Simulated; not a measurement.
# The band structure of Se

Selenium (Se), trigonal, space group P3₁21 (No. 152), with a = 4.068 Å and c = 5.127 Å. These bands were calculated with the PBE functional (a plane-wave cutoff of 420 eV and 6 × 6 × 4 k-points). Dots are the computed points. Zero is the top of the valence band.

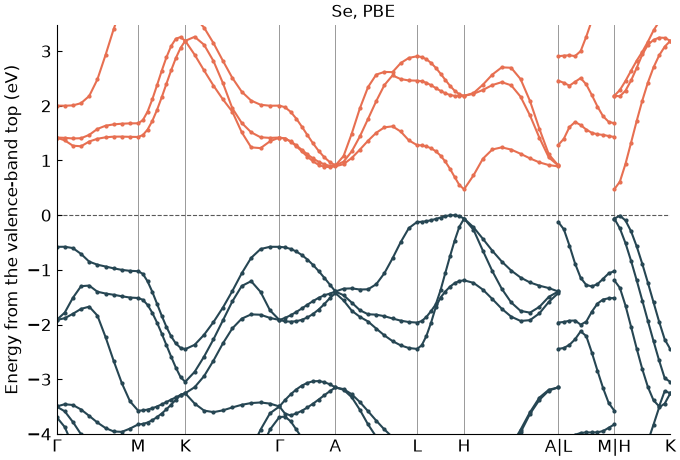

**Where on the path does the valence band peak?** Between H and L (about 20 % of the way from H). Another maximum, between H and K (about 10 % of the way from H), lies only 10 meV lower.

**Where does the lowest empty state lie?** At H.

**Is the gap on this path direct, and how large is it?** Indirect, 0.47 eV; the smallest vertical gap is 0.54 eV.

PBE as a rule gives too small a gap, so the measured one is probably larger. The run leaves out spin–orbit coupling, which splits some of these bands by up to a few tenths of an eV.

Run time: 7.7 s on 1 × NVIDIA H100 80GB HBM3 (shared by up to 6 runs) with 3 threads of AMD EPYC 7R13 (Zen 3), shared host (SCF and bands, PBE, Se, 3 atoms, k-mesh 6×6×4, cutoff 420 eV).
